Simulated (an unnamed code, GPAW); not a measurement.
## Accuracy in the optics of SrH2S2 (model structure)

How far do the settings move the optical read-outs of SrH2S2 (model structure)? The cell was made here by substitution or stacking, whether or not such a phase is known. It was built so: All Ca replaced by Sr and O replaced by S in the P-3m1 structure of CaH2O2. The cell is first relaxed with the unnamed code.

Calculated with GPAW 26.7.0; DFT, LDA, plane-wave PAW (GPAW data sets), scalar-relativistic, RPA, optical limit.

## Step 1: The starting structure

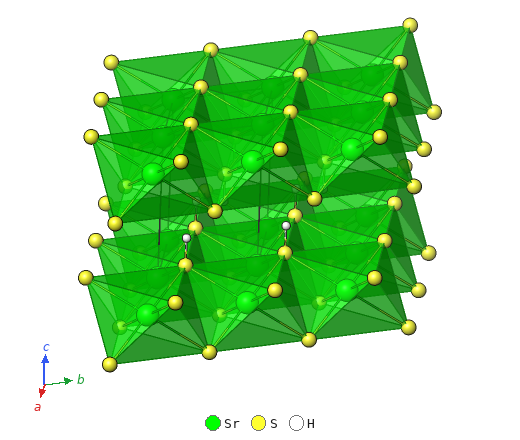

The cell as given, slightly off an axis (strontium green, sulfur yellow, hydrogen white). 2×2×1 cells are drawn. Some periodic images of atoms are drawn too.

## Step 2: Relaxation

The structure was built or cut out here, so it is relaxed before any spectrum is computed.

This step: DFT, LDA, plane-wave PAW, default files, scalar-relativistic, relaxation (unnamed code).

input.yaml

```yaml
crystal:
  lattice:
    - [4.4358100021, 0.0, 0.0]
    - [-2.2179050011, 3.8415241482, 0.0]
    - [0.0, 0.0, 6.06973054]
  atoms:
    - { symbol: Sr, position: [0.0, 0.0, 0.0] }
    - { symbol: S, position: [0.6666666667, 0.3333333333, 0.2341] }
    - { symbol: S, position: [0.3333333333, 0.6666666667, 0.7659] }
    - { symbol: H, position: [0.6666666667, 0.3333333333, 0.4285] }
    - { symbol: H, position: [0.3333333333, 0.6666666667, 0.5715] }
kpoints:
  mp_grid: { grid: [6, 6, 4] }
scf:
  occupations: { method: fermi_dirac, width: 0.05 }
hamiltonian:
  xc: lda
output:
  forces: true
  stress: true
relax:
  f_tol: 0.02
  max_steps: 50
  cell: {}
```

Command:

```sh
$ dft run input.yaml --threads 1 --pin off --max-ram 4096MiB --backend cpu --events-out ev --progress --plain --runs-dir out
```

Numbers of over 12 decimals in the logs are rounded to 6 here.

What it wrote:

```text
Engine: dft, aarch64-unknown-linux-gnu
Pseudopotentials: kind: paw
Pseudopotential: Sr, paw, valence charge 10, recommended cutoff 420 eV (normal), Sr.paw
Pseudopotential: S, paw, valence charge 6, recommended cutoff 420 eV (normal), S.paw
Pseudopotential: H, paw, valence charge 1, recommended cutoff 420 eV (normal), H.paw
Functional definition: SPW92
  exchange = slater_x
  correlation = pw_c
[...]
cell:  # Å, volume = 99.6985 Å³
    - [4.521560, 2.942532874174486e-11, 0]
    - [-2.260780, 3.915786, 0]
    - [0, 0, 5.630943]
  atoms:
    - { symbol: Sr, position: [0, 0, 0] }
    - { symbol: S, position: [0.666667, 0.333333, 0.240158] }
    - { symbol: S, position: [0.333333, 0.666667, 0.759842] }
    - { symbol: H, position: [0.666667, 0.333333, 0.481692] }
    - { symbol: H, position: [0.333333, 0.666667, 0.518308] }
[key lines of the parts left out:]
SCF converged after 6 iterations
Free energy (F): -5219.233826 eV
Fermi energy:    4.418630 eV
P = ⅓ Tr σ = -0.0061 GPa (-0.061 kbar)
```

The job ended after 20 s (1 thread of Arm Neoverse V2, shared host; peak memory 0.34 GiB).

Relaxation path:

```csv
step,energy less that of the first step (eV),largest force component (eV/Å),pressure (GPa),volume (Å³)
1,0.0000,6.9005,8.48,103.43
2,-0.8349,2.8395,3.48,102.83
3,-1.0440,0.8612,0.71,104.75
4,-1.0812,0.2493,0.10,102.27
5,-1.0920,0.0398,0.18,100.45
6,-1.0922,0.0398,0.16,100.48
7,-1.0938,0.0255,0.06,100.28
8,-1.0949,0.0045,0.00,99.93
9,-1.0951,0.0043,0.01,99.70
10*,-1.0949,0.0047,-0.01,99.70
```

Relaxation steps marked * repeat the geometry before them on a plane-wave basis chosen anew for their cell, so energy and pressure can jump there.

Forces are held to the 12 operations that the run works with; a distortion that breaks them can't arise in this run.

```csv
"conventional cell, symmetrised",before,after,change
a (Å),4.436,4.522,+1.9 %
b (Å),4.436,4.522,+1.9 %
c (Å),6.070,5.631,-7.2 %
volume (Å³/atom),20.69,19.94,-3.6 %
```

The atoms that moved most (Å, as changes of fractional coordinates times the final cell):

```csv
atom,dx,dy,dz,length
H4,0.000,0.000,0.300,0.300
H5,0.000,0.000,-0.300,0.300
S3,0.000,0.000,-0.034,0.034
S2,0.000,0.000,0.034,0.034
```

Final coordinates:

```cif
data_structure
_symmetry_space_group_name_H-M 'P 1'
_symmetry_Int_Tables_number 1
_cell_length_a 4.5216
_cell_length_b 4.5216
_cell_length_c 5.6309
_cell_angle_alpha 90.000
_cell_angle_beta 90.000
_cell_angle_gamma 120.000
_cell_volume 99.70
loop_
_atom_site_label
_atom_site_type_symbol
_atom_site_fract_x
_atom_site_fract_y
_atom_site_fract_z
_atom_site_occupancy
Sr1 Sr 0.00000 0.00000 0.00000 1
S2 S 0.66667 0.33333 0.24016 1
S3 S 0.33333 0.66667 0.75984 1
H4 H 0.66667 0.33333 0.48169 1
H5 H 0.33333 0.66667 0.51831 1
```

The relaxation ends with a largest force component of 0.0047 eV/Å and a pressure of -0.01 GPa.

## Step 3: Ground state

The self-consistent density comes first; it also tells whether there is a gap, which decides the occupations and the need for a Drude term.

This step: DFT, LDA, plane-wave PAW (GPAW data sets), scalar-relativistic, ground state (GPAW 26.7.0).

gs.py

```python
from ase import Atoms
from ase.dft.bandgap import bandgap
from gpaw import GPAW, PW, FermiDirac

atoms = Atoms(['Sr', 'S', 'S', 'H', 'H'],
              cell=[[4.521560322914, 0.000000000029, 0.000000000000],
                    [-2.260780161482, 3.915786104373, 0.000000000000],
                    [0.000000000000, 0.000000000000, 5.630942831600]],
              scaled_positions=[[1.000000000000, 1.000000000000, 0.000000000000],
                                [0.666666666667, 0.333333333333, 0.240158317300],
                                [0.333333333333, 0.666666666667, 0.759841682700],
                                [0.666666666667, 0.333333333333, 0.481692329500],
                                [0.333333333333, 0.666666666667, 0.518307670500]],
              pbc=[True, True, True])
atoms.calc = GPAW(mode=PW(450), xc='LDA', kpts={'size': (6, 6, 4), 'gamma': True},
                  occupations=FermiDirac(0.05), maxiter=150, txt='gs.txt')
print('energy (eV)', atoms.get_potential_energy())
print('Fermi level (eV)', atoms.calc.get_fermi_level())
print('valence electrons', atoms.calc.get_number_of_electrons())
print('gap (eV)', bandgap(atoms.calc, output=None)[0])
print('direct gap (eV)', bandgap(atoms.calc, direct=True, output=None)[0])
atoms.calc.write('gs.gpw')
```

Command:

```sh
$ OMP_NUM_THREADS=1 python gs.py
```

What it wrote:

```text
__  _  _
 | _ |_)|_||  |
 |__||  | ||/\| - 26.7.0

Versions:
  Python: 3.12.14
  ASE:    3.29.0
  Numpy:  2.5.5
  Scipy:  1.18.1
  Libxc:  7.0.0

Input parameters:
  mode=PW(ecut=450.000000),
  kpts=MonkhorstPack(size=(6, 6, 4), gamma=True),
  maxiter=150,
  occupations=Occupations(name='fermi-dirac', width=0.05, fixmagmom=False),
  xc=XC(name='LDA')

Diagonalizing LCAO Hamiltonian
Converting LCAO to pw mode

        S
[...]
|         13 |         5.380 |     0.000 |
|         14 |         6.543 |     0.000 |

Gap: 2.977 eV
Transition (v -> c):
  (s=0, k=0, n=11, [0.00, 0.00, 0.00]) -> (s=0, k=21, n=12, [0.50, 0.50, 0.00])
Direct/indirect transitions are different
Direct gap: 3.493 eV
Transition at: (s=0, k=0, n=11, [0.00, 0.00, 0.00])

--- standard output ---
energy (eV) -22.841919
Fermi level (eV) 3.085492
valence electrons 24.0
gap (eV) 2.977244
direct gap (eV) 3.492969
[key lines of the parts left out:]
Converged in 9 steps
Free energy:     -22.841919
dipole moment: (-8.845072, -15.320113, -22.030489)  # |e|*Ang
```

Read-outs, printed or worked out from the files:

```
energy                 : -22.84 eV
Fermi energy           : 3.085 eV
gap on the k-mesh      : 2.977 eV
direct gap on the mesh : 3.493 eV
electrons              : 24
```

There is a gap, 2.98 eV on this mesh (points off the mesh can give less), so no carriers' term is needed.

## Step 4: Bands for the response

At the fixed density, many empty bands are solved on the mesh of the response, since the spectrum sums over them.

This step: DFT, LDA, plane-wave PAW (GPAW data sets), scalar-relativistic, bands at fixed density (GPAW 26.7.0).

nscf.py

```python
from ase.dft.bandgap import bandgap
from gpaw import GPAW, FermiDirac

calc = GPAW('gs.gpw').fixed_density(kpts={'size': (12, 12, 6), 'gamma': True}, nbands=52, convergence={'bands': 46},
                                    occupations=FermiDirac(0.001), txt='nscf.txt')
print('gap (eV)', bandgap(calc, output=None)[0])
print('direct gap (eV)', bandgap(calc, direct=True, output=None)[0])
print('top band over the Fermi level (eV)', min(calc.get_eigenvalues(kpt=k)[45] for k in range(len(calc.get_ibz_k_points()))) - calc.get_fermi_level())
calc.write('full.gpw', mode='all')
```

Command:

```sh
$ OMP_NUM_THREADS=1 python nscf.py
```

What it wrote:

```text
Diagonalizing LCAO Hamiltonian
Converting LCAO to pw mode
convergence criteria:
- Maximum integral of absolute [eigenst]ate change: 4e-08 eV^2 / valence electron
maximum number of iterations: 150

SCF iterations
|iter     |      energy | eigst |  dens |
|iter:   1||             | +3.56 |       |
|iter:   2||             | +2.22 |       |
|iter:   3||             | +1.22 |       |
[...]
|iter:  12||             | -6.66 |       |
|iter:  13||             | -7.25 |       |
|iter:  14||             | -7.64c|       |
SCF steps: 14
  __  _  _
 | _ |_)|_||  |
 |__||  | ||/\| - 26.7.0

Versions:
  Python: 3.12.14
  ASE:    3.29.0
  Numpy:  2.5.5
  Scipy:  1.18.1
  Libxc:  7.0.0

Input parameters:
  mode=PW(ecut=450.000000),
  convergence={'bands': 46},
  gpts=array([24, 24, 28]),
  kpts=MonkhorstPack(size=(12, 12, 6), gamma=True),
  maxiter=150,
  nbands=52,
  occupations=Occupations(name='fermi-dirac', width=0.001, fixmagmom=False),
  parallel={},
  xc=XC(name='LDA')

--- standard output ---
gap (eV) 2.977244
direct gap (eV) 3.492969
top band over the Fermi level (eV) 21.326279
```

## Step 5: Dielectric function, RPA

Local fields let the induced charge screen the field inside the cell, which as a rule lowers ε, most along directions where the density is uneven.

This step: DFT, LDA, plane-wave PAW (GPAW data sets), scalar-relativistic, RPA, optical limit (GPAW 26.7.0).

df.py

```python
from gpaw.response.df import DielectricFunction

df = DielectricFunction('full.gpw', frequencies={'type': 'nonlinear', 'domega0': 0.03, 'omega2': 8},
                        ecut=30,
                        eta=0.2,
                        nbands=46,
                        txt='df.txt')
for direction in ['x', 'z']:
    df.get_dielectric_function(xc='RPA', direction=direction, filename=f'df_{direction}.csv')
```

Command:

```sh
$ OMP_NUM_THREADS=1 python df.py
```

What it wrote:

```text
Using integrator: PointIntegrator
NonLinearFrequencyDescriptor(from 0.000 to 58.017 eV, 484 points)
Nonperiodic BCs:  [False False False]
Using integrator: PointIntegrator
NonLinearFrequencyDescriptor(from 0.000 to 58.017 eV, 484 points)
Nonperiodic BCs:  [False False False]

Calculating chi0 body with:
    Ground state adapter containing:
    Number of spins: 1
    Number of kpoints: 864
    Number of irreducible kpoints: 100
    Number of completely occupied states: 12
    Number of partially occupied states: 12

    Linear response parametrization:
    q_c: [0.0, 0.0, 0.0]
[...]
Calculating chi0 optical extensions with:
    Ground state adapter containing:
    Number of spins: 1
    Number of kpoints: 864
    Number of irreducible kpoints: 100
    Number of completely occupied states: 12
    Number of partially occupied states: 12

    Linear response parametrization:
    Number of frequency points: 484
    Planewave cutoff: 30.0
    Number of bands: 46
    Number of planewaves: 41
    Broadening (eta): 0.2
Integrating chi0 head and wings.

Symmetries of q_c:
    Direct symmetries (Uq -> q): 12
    Indirect symmetries (TUq -> q): 0
In total 12 allowed symmetries.

100 groups of equivalent kpoints. 88.425926% reduction.

Integral kind: spectral function wings
```

Numbers from this step:

| Quantity | Value |
| --- | --- |
| electronic dielectric constant ε∞, mean over x, y and z (by symmetry where fewer were run) | 3.525 |
| main peak of Im epsilon, first axis | 4.934 eV |

The Im ε has structure finer than the step of the table below, so its rows give means over 1 eV, whole bins alone (the curve runs from 0 to 21.2 eV). Peaks (eV: height): E ∥ x 4.9: 4.02, 8.9: 3.23; E ∥ z 9.2: 4.41.

Values under the direct gap are tails of Lorentzian lines. The Im ε by photon energy; means over each step:

```csv
photon energy (eV),E ∥ x,E ∥ z
1,0.0296,0.0174
2,0.0796,0.0419
3,0.292,0.0982
4,1.96,0.461
5,3.73,1.85
6,3.39,2.98
7,2.69,3.06
8,2.72,3.51
9,3.07,4.05
10,2.10,3.20
11,1.47,2.10
12,1.21,1.54
13,1.09,1.39
14,1.07,0.954
15,1.10,0.791
16,0.949,0.804
17,0.703,0.648
18,0.646,0.607
19,0.626,0.569
20,0.514,0.487
```

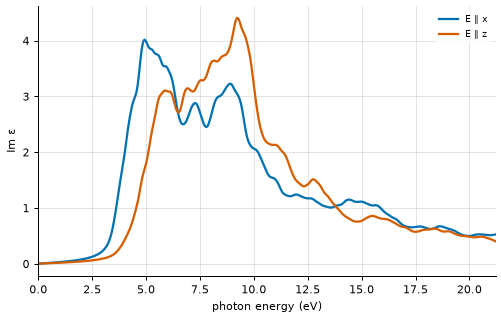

Im ε, plotted against photon energy.

## Step 6: Tetrahedron sum

Another way to do the sum over the zone.

Edit df.py of step 5 so:

```diff
@@ -6,4 +6,5 @@
                         nbands=46,
+                        integrationmode='tetrahedron integration',
                         txt='df.txt')
-for direction in ['x', 'z']:
+for direction in ['x']:
     df.get_dielectric_function(xc='RPA', direction=direction, filename=f'df_{direction}.csv')
```

Command:

```sh
$ OMP_NUM_THREADS=1 python df.py
```

What it wrote:

```text
Using integrator: TetrahedronIntegrator
NonLinearFrequencyDescriptor(from 0.000 to 58.017 eV, 484 points)
Nonperiodic BCs:  [False False False]
Using integrator: TetrahedronIntegrator
NonLinearFrequencyDescriptor(from 0.000 to 58.017 eV, 484 points)
Nonperiodic BCs:  [False False False]

Calculating chi0 body with:
    Ground state adapter containing:
    Number of spins: 1
    Number of kpoints: 864
    Number of irreducible kpoints: 100
    Number of completely occupied states: 12
    Number of partially occupied states: 12

    Linear response parametrization:
[...]
100 groups of equivalent kpoints. 88.425926% reduction.

Calculating chi0 optical extensions with:
    Ground state adapter containing:
    Number of spins: 1
    Number of kpoints: 864
    Number of irreducible kpoints: 100
    Number of completely occupied states: 12
    Number of partially occupied states: 12

    Linear response parametrization:
    Number of frequency points: 484
    Planewave cutoff: 30.0
    Number of bands: 46
    Number of planewaves: 41
    Broadening (eta): 0.2
Integrating chi0 head and wings.

Symmetries of q_c:
    Direct symmetries (Uq -> q): 12
    Indirect symmetries (TUq -> q): 0
In total 12 allowed symmetries.

100 groups of equivalent kpoints. 88.425926% reduction.
```

Numbers from this step:

```
electronic dielectric constant ε∞ along x : 3.617
main peak of Im epsilon, first axis       : 4.974 eV
```

The tetrahedron sum gives smoother curves; where it departs from the point sum, at least one of the two isn't converged on this mesh.

The Im ε has structure finer than the step of the table below, so its rows give means over 1 eV, whole bins alone (the curve runs from 0 to 21.2 eV). Peaks (eV: height): base run 4.9: 4.02, 8.9: 3.23; tetrahedron sum 5.0: 4.22, 8.8: 3.24.

The runs together. Im ε against photon energy; means over each step:

```csv
photon energy (eV),base run,tetrahedron sum
1,0.0296,0.0284
2,0.0796,0.0748
3,0.292,0.239
4,1.96,1.75
5,3.73,3.89
6,3.39,3.44
7,2.69,2.68
8,2.72,2.75
9,3.07,3.11
10,2.10,2.10
11,1.47,1.50
12,1.21,1.20
13,1.09,1.07
14,1.07,1.08
15,1.10,1.09
16,0.949,0.963
17,0.703,0.696
18,0.646,0.639
19,0.626,0.629
20,0.514,0.530
```

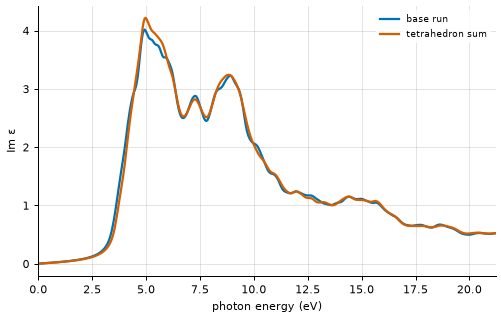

Im ε, plotted against photon energy.

ε∞ along x goes from 3.63 to 3.62 and the main peak goes from 4.93 to 4.97 eV.

## Step 7: A changed input

In this try the input is made faulty on purpose, to show what that does.

Edit df.py of step 6 so:

```diff
@@ -5,4 +5,3 @@
                         eta=0.2,
-                        nbands=46,
-                        integrationmode='tetrahedron integration',
+                        nbands=13,
                         txt='df.txt')
```

Command:

```sh
$ OMP_NUM_THREADS=1 python df.py
```

What it wrote:

```text
Using integrator: PointIntegrator
NonLinearFrequencyDescriptor(from 0.000 to 38.575 eV, 430 points)
Nonperiodic BCs:  [False False False]
Using integrator: PointIntegrator
NonLinearFrequencyDescriptor(from 0.000 to 38.575 eV, 430 points)
Nonperiodic BCs:  [False False False]

Calculating chi0 body with:
    Ground state adapter containing:
    Number of spins: 1
    Number of kpoints: 864
    Number of irreducible kpoints: 100
    Number of completely occupied states: 12
    Number of partially occupied states: 12

    Linear response parametrization:
    q_c: [0.0, 0.0, 0.0]
    Number of frequency points: 430
    Planewave cutoff: 30.0
    Number of bands: 13
    Number of planewaves: 41
    Broadening (eta): 0.2

Integrating chi0 body.

Symmetries of q_c:
    Direct symmetries (Uq -> q): 12
    Indirect symmetries (TUq -> q): 0
In total 12 allowed symmetries.

100 groups of equivalent kpoints. 88.425926% reduction.

Integral kind: spectral function

Calculating chi0 optical extensions with:
    Ground state adapter containing:
    Number of spins: 1
    Number of kpoints: 864
    Number of irreducible kpoints: 100
    Number of completely occupied states: 12
    Number of partially occupied states: 12

    Linear response parametrization:
    Number of frequency points: 430
    Planewave cutoff: 30.0
    Number of bands: 13
    Number of planewaves: 41
    Broadening (eta): 0.2
Integrating chi0 head and wings.

Symmetries of q_c:
    Direct symmetries (Uq -> q): 12
    Indirect symmetries (TUq -> q): 0
In total 12 allowed symmetries.

100 groups of equivalent kpoints. 88.425926% reduction.

Integral kind: spectral function wings
```

The run finished. A setting was moved off its sound value on purpose, so it serves as a test and not as the result.

The fault put into the input: too few bands in the response.

The base run's input doesn't have this fault.

ε∞ along x goes from 3.63 to 1.67 and the main peak stays at 4.93 eV.

The Im ε has structure finer than the step of the table below, so its rows give means over 1 eV, whole bins alone (the curve runs from 0 to 21.2 eV). Peaks (eV: height): sound run 4.9: 4.02, 8.9: 3.23; this run 4.9: 2.86.

The runs together. Table of Im ε by photon energy; means over each step:

```csv
photon energy (eV),sound run,this run
1,0.0296,0.0140
2,0.0796,0.0407
3,0.292,0.185
4,1.96,1.35
5,3.73,2.27
6,3.39,0.592
7,2.69,0.128
8,2.72,0.125
9,3.07,0.0609
10,2.10,0.0152
11,1.47,0.00900
12,1.21,0.00655
13,1.09,0.00570
14,1.07,0.00947
15,1.10,0.0405
16,0.949,0.0270
17,0.703,0.00871
18,0.646,0.0211
19,0.626,0.136
20,0.514,0.205
```

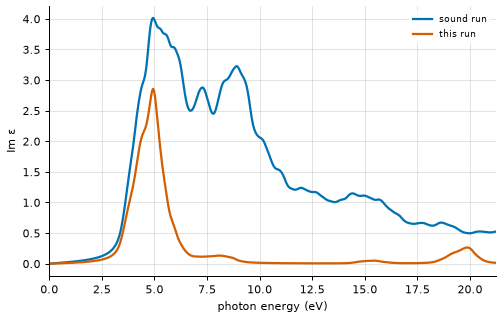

Im ε, plotted against photon energy.

(Continued in part 2 of 2.)

[Machine, clock and banner lines and Python warnings are left out of the logs.]

[Logs are printed without paths, hosts, clocks, repeated set-up lines and the standing remarks that a program may print on its own settings, such as how far it seeks lower states.]

[Hosts, paths, dates, database ids (printed as entryN), source tags and the programs' standing remarks are cut or masked in the printed files.]
